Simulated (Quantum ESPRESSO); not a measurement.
**Carriers in GaAs**

How do electrons and holes move in GaAs? Find the band edges, their curvature and the transport coefficients against doping.

Main program and level: Quantum ESPRESSO 7.5; DFT PBEsol, scalar-relativistic, plane waves, GBRV ultrasoft pseudopotentials.

The experiments to compare with:

For GaAs, zincblende (semi-insulating GaAs(001) reference substrate, 300 K), “Evidence of valence band perturbations in GaAsN/GaAs(001): A combined variable-angle spectroscopic ellipsometry and modulated photoreflectance investigation” (2008, arxiv:0805.2212) gives, by modulated photoreflectance, low-field lineshape fit: band gap (direct gap E0 at Gamma from PR) 1.418 ± 0.005 eV.

Report form: the programs' logs are mostly left out.

## (1) Set-up

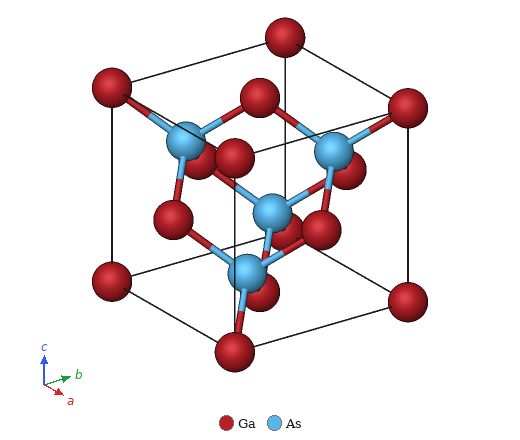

Start, viewed from a free direction; gallium red, arsenic blue. This picture shows the conventional cell, with its axes. Bonds to atoms that aren't drawn are left out. Some periodic images of atoms are drawn too.

## (2) A first look on a coarse mesh

A coarse mesh with broad smearing shows cheaply whether there is a gap and how far the cell is from rest. The later settings follow from it.

probe.in

```
&control
   calculation = 'scf'
   prefix = 'x'
   outdir = './tmp'
   pseudo_dir = './pseudo'
   tprnfor = .true.
   tstress = .true.
   verbosity = 'high'
/
&system
   ibrav = 0
   nat = 2
   ntyp = 2
   ecutwfc = 45.0
   ecutrho = 270.0
   occupations = 'smearing'
   smearing = 'gaussian'
   degauss = 0.01
/
&electrons
   conv_thr = 1.0d-07
   mixing_beta = 0.7
   electron_maxstep = 100
/
ATOMIC_SPECIES
 Ga     69.7230  Ga.upf
 As     74.9216  As.upf
CELL_PARAMETERS angstrom
     0.000000000    2.826500000    2.826500000
     2.826500000    0.000000000    2.826500000
     2.826500000    2.826500000    0.000000000
ATOMIC_POSITIONS crystal
 Ga     0.000000000   0.000000000   0.000000000
 As     0.250000000   0.250000000   0.250000000
K_POINTS automatic
 6 6 6 0 0 0
```

On the command line:

```bash
OMP_NUM_THREADS=1 mpirun -n 8 pw.x -nk 8 -in probe.in > probe.out
```

It took 2.4 s on 8 MPI ranks of AMD EPYC 9B45 (Zen 5), shared host; peak memory 0.08 GiB.

Numbers from this step:

| Item | Value |
| --- | --- |
| free energy | -6190.8551 eV |
| energy per atom | -3095.4275 eV |
| volume per atom | 22.58 Å³ |
| pressure | -0.273 GPa |
| gap on the ground-state mesh | 0.4503 eV |

The cell starts near rest (-0.3 GPa), and the mesh shows a gap of 0.45 eV.

## (3) Relaxation

Band edges move by tens of meV for each per cent of volume, so cell and ions are relaxed before anything is read from the bands.

relax.in

```
&control
   calculation = 'vc-relax'
   prefix = 'x'
   outdir = './tmp'
   pseudo_dir = './pseudo'
   tprnfor = .true.
   tstress = .true.
   forc_conv_thr = 2.0d-05
   etot_conv_thr = 1.0d-07
   nstep = 40
/
&system
   ibrav = 0
   nat = 2
   ntyp = 2
   ecutwfc = 45.0
   ecutrho = 270.0
   occupations = 'fixed'
   nbnd = 14
/
&electrons
   conv_thr = 1.0d-11
   mixing_beta = 0.7
   electron_maxstep = 100
/
&ions
/
&cell
   press_conv_thr = 0.1
/
ATOMIC_SPECIES
 Ga     69.7230  Ga.upf
 As     74.9216  As.upf
CELL_PARAMETERS angstrom
     0.000000000    2.826500000    2.826500000
     2.826500000    0.000000000    2.826500000
     2.826500000    2.826500000    0.000000000
ATOMIC_POSITIONS crystal
 Ga     0.000000000   0.000000000   0.000000000
 As     0.250000000   0.250000000   0.250000000
K_POINTS automatic
 10 10 10 0 0 0
```

On the command line:

```bash
OMP_NUM_THREADS=1 mpirun -n 8 pw.x -nk 8 -in relax.in > relax.out
```

Wall time 9.4 s (8 MPI ranks); peak memory 0.08 GiB.

Little changed from the start: no atom moved by 0.005 Å and no cell edge by 0.1 %.

This step gave:

```yaml
free_energy: -6190.8809 eV
energy_per_atom: -3095.4404 eV
volume_per_atom: 22.62 Å³
pressure: 0.003000 GPa
gap_on_the_ground_state_mesh: 0.4419 eV
```

## (4) Ground state

The self-consistent density of the unstrained cell, on which its band runs build.

scf.in

```
&control
   calculation = 'scf'
   prefix = 'x'
   outdir = './tmp'
   pseudo_dir = './pseudo'
   tprnfor = .true.
   tstress = .true.
/
&system
   ibrav = 0
   nat = 2
   ntyp = 2
   ecutwfc = 45.0
   ecutrho = 270.0
   occupations = 'fixed'
   nbnd = 14
/
&electrons
   conv_thr = 1.0d-12
   mixing_beta = 0.7
   electron_maxstep = 100
/
ATOMIC_SPECIES
 Ga     69.7230  Ga.upf
 As     74.9216  As.upf
CELL_PARAMETERS angstrom
     0.000000000    2.827987136    2.827987136
     2.827987136    0.000000000    2.827987136
     2.827987136    2.827987136    0.000000000
ATOMIC_POSITIONS crystal
 Ga     0.000000000   0.000000000   0.000000000
 As     0.250000000   0.250000000   0.250000000
K_POINTS automatic
 10 10 10 0 0 0
```

On the command line:

```bash
OMP_NUM_THREADS=1 mpirun -n 8 pw.x -nk 8 -in scf.in > scf.out
```

The job ended after 3.6 s (8 MPI ranks; peak memory 0.08 GiB; 27 s of CPU time).

Numbers from this step:

* pressure: 0.002 GPa

At this level the gap is 0.44 eV on the k-mesh of the self-consistent run, which can miss the band edges.

## (5) Band mesh and path

A mesh of 18×18×18 points at fixed density shows where the extrema lie and feeds the interpolation.

nscf.in

```
&control
  verbosity = 'high'
   calculation = 'nscf'
   prefix = 'x'
   outdir = './tmp'
   pseudo_dir = './pseudo'
/
&system
  nbnd = 20
   ibrav = 0
   nat = 2
   ntyp = 2
   ecutwfc = 45.0
   ecutrho = 270.0
   occupations = 'fixed'
/
&electrons
  diago_full_acc = .true.
  diago_thr_init = 1.0d-9
   conv_thr = 1.0d-12
   mixing_beta = 0.7
   electron_maxstep = 100
/
ATOMIC_SPECIES
 Ga     69.7230  Ga.upf
 As     74.9216  As.upf
CELL_PARAMETERS angstrom
     0.000000000    2.827987136    2.827987136
     2.827987136    0.000000000    2.827987136
     2.827987136    2.827987136    0.000000000
ATOMIC_POSITIONS crystal
 Ga     0.000000000   0.000000000   0.000000000
 As     0.250000000   0.250000000   0.250000000
K_POINTS automatic
 18 18 18 0 0 0
```

On the command line:

```bash
OMP_NUM_THREADS=1 mpirun -n 8 pw.x -nk 8 -in nscf.in > nscf.out
```

Elapsed: 5.7 s, on 8 MPI ranks; peak memory 0.08 GiB.

Numbers from this step:

```yaml
gap_on_the_band_mesh: 0.4419 eV
```

## (6) Bands along a path

The levels are followed along a path through the zone.

A path through the symmetry points, for the eye.

bands.in, as its differences from nscf.in of step 5:

```diff
@@ -2,3 +2,3 @@
   verbosity = 'high'
-   calculation = 'nscf'
+   calculation = 'bands'
    prefix = 'x'
@@ -33,3 +33,12 @@
  As     0.250000000   0.250000000   0.250000000
-K_POINTS automatic
- 18 18 18 0 0 0
+K_POINTS crystal
+ 50
+   0.000000000  0.000000000  0.000000000 1
+  -0.062500000 -0.062500000  0.000000000 1
+  -0.125000000 -0.125000000  0.000000000 1
+  -0.187500000 -0.187500000  0.000000000 1
+  -0.250000000 -0.250000000  0.000000000 1
+  -0.312500000 -0.312500000  0.000000000 1
+  -0.375000000 -0.375000000  0.000000000 1
+  -0.437500000 -0.437500000  0.000000000 1
+      [... 42 more points cut here ...]
```

On the command line:

```bash
OMP_NUM_THREADS=1 mpirun -n 8 pw.x -nk 8 -in bands.in > bands.out
```

The job ended after 2.8 s (8 MPI ranks; peak memory 0.09 GiB; 20 s of CPU time).

Electronic bands along the path, in eV, zero at the Fermi or highest occupied level of the dense run; v1 is the highest filled band, c1 the lowest empty one:

```
    point     v3     v2     v1    c1    c2     c3     c4
        Γ   0.00   0.00   0.00  0.44  3.70   3.70   3.70
        X  -6.84  -2.69  -2.69  1.35  1.57  10.15  10.15
        U  -6.66  -3.90  -2.27  1.87  4.57   7.90   8.04
jump to K  -6.66  -3.90  -2.27  1.87  4.57   7.90   8.04
        Γ   0.00   0.00   0.00  0.44  3.70   3.70   3.70
        L  -6.67  -1.14  -1.14  0.93  4.59   4.59   7.61
        W  -6.66  -3.57  -3.38  4.59  4.63   5.36   5.95
        X  -6.84  -2.69  -2.69  1.35  1.57  10.15  10.15
```

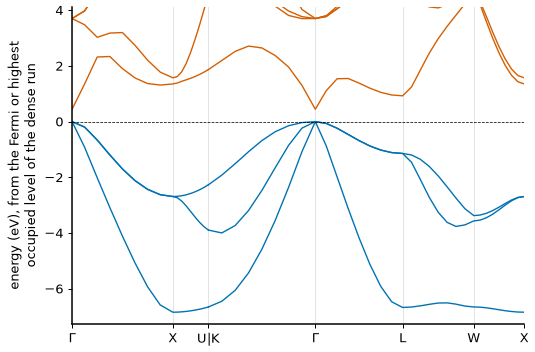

Electronic bands along the path; lines of filled and empty bands in two colours.

The path shows a direct gap of 0.44 eV (valence top at Γ, conduction bottom at Γ).

## (7) Search between mesh points

An extremum need not lie on a mesh point. Small steps around each candidate give slope and curvature, and a Newton step moves towards the true extremum.

bands.in

```
&control
  verbosity = 'high'
   calculation = 'bands'
   prefix = 'x'
   outdir = './tmp'
   pseudo_dir = './pseudo'
/
&system
  nbnd = 20
   ibrav = 0
   nat = 2
   ntyp = 2
   ecutwfc = 45.0
   ecutrho = 270.0
   occupations = 'fixed'
/
&electrons
  diago_full_acc = .true.
  diago_thr_init = 1.0d-9
   conv_thr = 1.0d-12
   mixing_beta = 0.7
   electron_maxstep = 100
/
ATOMIC_SPECIES
 Ga     69.7230  Ga.upf
 As     74.9216  As.upf
CELL_PARAMETERS angstrom
     0.000000000    2.827987136    2.827987136
     2.827987136    0.000000000    2.827987136
     2.827987136    2.827987136    0.000000000
ATOMIC_POSITIONS crystal
 Ga     0.000000000   0.000000000   0.000000000
 As     0.250000000   0.250000000   0.250000000
K_POINTS crystal
 19
   0.000000000  0.444444444  0.444444444 1
   0.000000000  0.468500706  0.468500706 1
   0.024056261  0.444444444  0.468500706 1
   0.024056261  0.468500706  0.444444444 1
   0.017010345  0.461454790  0.478465135 1
  -0.017010345  0.461454790  0.444444444 1
   0.017010345  0.478465135  0.461454790 1
  -0.017010345  0.444444444  0.461454790 1
   0.034020691  0.461454790  0.461454790 1
   0.000000000  0.427434099  0.461454790 1
   0.000000000  0.420388183  0.420388183 1
  -0.024056261  0.444444444  0.420388183 1
  -0.024056261  0.420388183  0.444444444 1
  -0.017010345  0.427434099  0.410423754 1
   0.017010345  0.427434099  0.444444444 1
  -0.017010345  0.410423754  0.427434099 1
   0.017010345  0.444444444  0.427434099 1
  -0.034020691  0.427434099  0.427434099 1
   0.000000000  0.461454790  0.427434099 1
```

Wall time 2.2 s (8 MPI ranks); peak memory 0.09 GiB; 16 s of CPU time.

## (8) Locating the extrema

bands.in

```
&control
  verbosity = 'high'
   calculation = 'bands'
   prefix = 'x'
   outdir = './tmp'
   pseudo_dir = './pseudo'
/
&system
  nbnd = 20
   ibrav = 0
   nat = 2
   ntyp = 2
   ecutwfc = 45.0
   ecutrho = 270.0
   occupations = 'fixed'
/
&electrons
  diago_full_acc = .true.
  diago_thr_init = 1.0d-9
   conv_thr = 1.0d-12
   mixing_beta = 0.7
   electron_maxstep = 100
/
ATOMIC_SPECIES
 Ga     69.7230  Ga.upf
 As     74.9216  As.upf
CELL_PARAMETERS angstrom
     0.000000000    2.827987136    2.827987136
     2.827987136    0.000000000    2.827987136
     2.827987136    2.827987136    0.000000000
ATOMIC_POSITIONS crystal
 Ga     0.000000000   0.000000000   0.000000000
 As     0.250000000   0.250000000   0.250000000
K_POINTS crystal
 19
   0.000000000  0.431437100  0.431437100 1
   0.000000000  0.439455853  0.439455853 1
   0.008018754  0.431437100  0.439455853 1
   0.008018754  0.439455853  0.431437100 1
   0.005670115  0.437107215  0.442777330 1
  -0.005670115  0.437107215  0.431437100 1
   0.005670115  0.442777330  0.437107215 1
  -0.005670115  0.431437100  0.437107215 1
   0.011340230  0.437107215  0.437107215 1
   0.000000000  0.425766985  0.437107215 1
   0.000000000  0.423418346  0.423418346 1
  -0.008018754  0.431437100  0.423418346 1
  -0.008018754  0.423418346  0.431437100 1
  -0.005670115  0.425766985  0.420096869 1
   0.005670115  0.425766985  0.431437100 1
  -0.005670115  0.420096869  0.425766985 1
   0.005670115  0.431437100  0.425766985 1
  -0.011340230  0.425766985  0.425766985 1
   0.000000000  0.437107215  0.425766985 1
```

The job ended after 2.3 s (8 MPI ranks; peak memory 0.09 GiB; 17 s of CPU time).

## (9) Curvature at the band edges

The curvature is taken from levels at small steps around each extremum, in 13 directions and at two step lengths.

bands.in

```
&control
  verbosity = 'high'
   calculation = 'bands'
   prefix = 'x'
   outdir = './tmp'
   pseudo_dir = './pseudo'
/
&system
  nbnd = 20
   ibrav = 0
   nat = 2
   ntyp = 2
   ecutwfc = 45.0
   ecutrho = 270.0
   occupations = 'fixed'
/
&electrons
  diago_full_acc = .true.
  diago_thr_init = 1.0d-9
   conv_thr = 1.0d-12
   mixing_beta = 0.7
   electron_maxstep = 100
/
ATOMIC_SPECIES
 Ga     69.7230  Ga.upf
 As     74.9216  As.upf
CELL_PARAMETERS angstrom
     0.000000000    2.827987136    2.827987136
     2.827987136    0.000000000    2.827987136
     2.827987136    2.827987136    0.000000000
ATOMIC_POSITIONS crystal
 Ga     0.000000000   0.000000000   0.000000000
 As     0.250000000   0.250000000   0.250000000
K_POINTS crystal
 212
   0.000000000  0.000000000  0.000000000 1
   0.000000000  0.003600705  0.003600705 1
   0.003600705  0.000000000  0.003600705 1
   0.003600705  0.003600705  0.000000000 1
   0.002546083  0.002546083  0.005092166 1
  -0.002546083  0.002546083  0.000000000 1
   0.002546083  0.005092166  0.002546083 1
  -0.002546083  0.000000000  0.002546083 1
      [... 204 more points cut here ...]
```

Wall time 7 s (8 MPI ranks); peak memory 0.09 GiB.

Numbers from this step:

| Property | Result |
| --- | --- |
| gap | 0.4419 eV |
| least direct gap at the extrema | 0.4419 eV |

Principal masses from central differences at 0.008 and 0.03 1/Å; none where several bands meet, where no mass tensor could be fitted or where the gap at the point is too small for a parabola; 0.04 and 0.08 1/Å away from Γ, extrapolated to zero step, since the plane-wave count jumps with k. Band extrema:

```
      band     point  k1      k2      k3  valleys in the zone  degeneracy  E - E_VBM (eV)  direct gap there (eV)  m1 (m_e)  m2 (m_e)  m3 (m_e)  DOS mass of one valley (m_e)  conductivity mass (m_e)  non-parabolicity (1/eV)
conduction         Γ   0       0       0                    1           1          0.4419                 0.4419    0.0262    0.0262    0.0262                        0.0262                   0.0262                      2.2
conduction         L   0       0    -0.5                    4           1          0.9245                  2.069    0.0991    0.0991      1.67                         0.254                    0.144                     0.35
conduction  Γ-X 0.86   0  0.4301  0.4301                    6           1           1.311                   3.92     0.213     0.213      1.11                          0.37                    0.292                        -
   valence         Γ   0       0       0                    1           3               0                 0.4419         -         -         -                             -                        -                        -
```

Cartesian directions of the cell. Directional masses, by row:

```
      band     point  branch from the edge  offset from the edge (eV)  m along 100 (m_e)  m along 010 (m_e)  m along 001 (m_e)  m along 110 (m_e)  m along 101 (m_e)  m along 011 (m_e)  m along 111 (m_e)
conduction         Γ                     1                          0             0.0261             0.0261             0.0261             0.0262             0.0262             0.0262             0.0262
conduction         L                     1                          0              0.144              0.144              0.144              0.266             0.0992             0.0992              0.111
conduction  Γ-X 0.86                     1                          0               1.12              0.213              0.213              0.358              0.358              0.214              0.292
   valence         Γ                     1                          0               0.34               0.34               0.34               2.45               2.45               2.45                0.8
   valence         Γ                     2                          0               0.34               0.34               0.34               0.34               0.34               0.34                0.8
   valence         Γ                     3                          0              0.026              0.026              0.026             0.0245             0.0245             0.0245              0.024
```

Band alignment, in eV, zero at the valence-band maximum:

```
                     energy (eV)
       conduction Γ         0.44
       conduction L         0.93
conduction Γ-X 0.86         1.31
          valence Γ         0.00
          valence Γ         0.00
          valence Γ         0.00
```

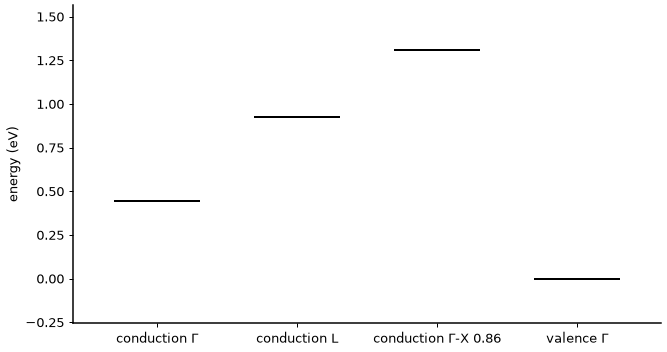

Band alignment.

The refined gap is 0.442 eV, within a few meV of the value on the ground-state mesh. The valence top is threefold here, which spin–orbit coupling would split.

(Continued in part 2 of 2.)

[Launcher and loader lines and one remark on files are left out of these logs.]

[Logs are printed without paths, hosts, clocks, repeated set-up lines and the standing remarks that a program may print on its own settings, such as how far it seeks lower states.]

[Hosts, paths, dates, database ids (printed as entryN), source tags and the programs' standing remarks are cut or masked in the printed files.]
